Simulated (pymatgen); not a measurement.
# X-ray and neutron powder patterns of Mg₃Cd

Mg₃Cd, cubic, space group Pm3̄m (No. 221); a = 4.406 Å (computed by DFT). The two patterns below are simulations from the same structure, for X-rays of 0.7749 Å and neutrons of 1.225 Å (without magnetic scattering). The axis d doesn’t depend on the wavelength, so lines of the same planes stand at the same place.

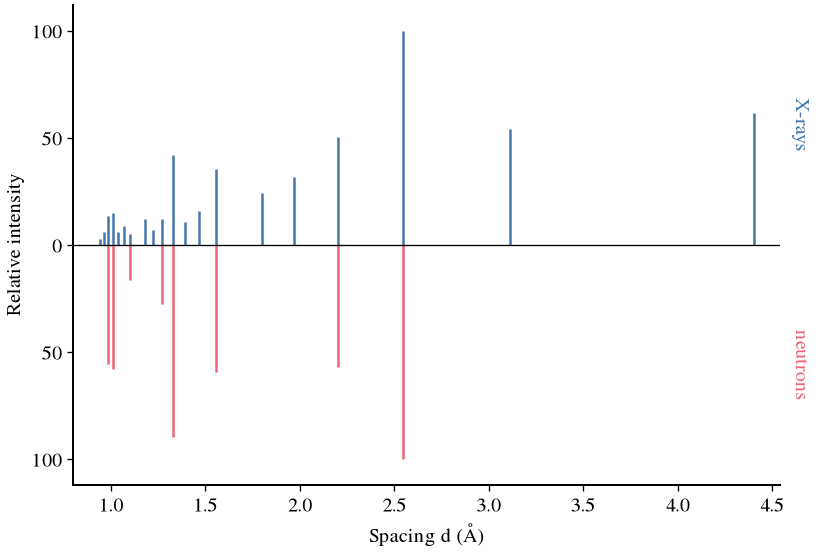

(111), at d = 2.544 Å, is the strongest line with both in the range shown. (311) goes from 42 % with X-rays to 89 % with neutrons. X-rays scatter from electrons, so Cd with 48 of them outweighs Mg with 12, and the atoms' scattering falls off towards small d. Neutrons scatter from nuclei, without such a fall-off, and with scattering lengths that have nothing to do with the number of electrons: 4.9 fm for Cd and 5.4 fm for Mg. Both patterns are scaled to their strongest line in the range shown; lines under about 2 % are missing. The structure is taken as given: this run doesn't tell whether it is the form that the compound takes at room conditions.

Run times and hardware (pymatgen, Mg3Cd), all on 1 thread of Arm Neoverse V2, shared host:

| run | wall time |
| --- | --- |
| X-ray powder pattern | 1.2 s |
| neutron powder pattern | 1.2 s |
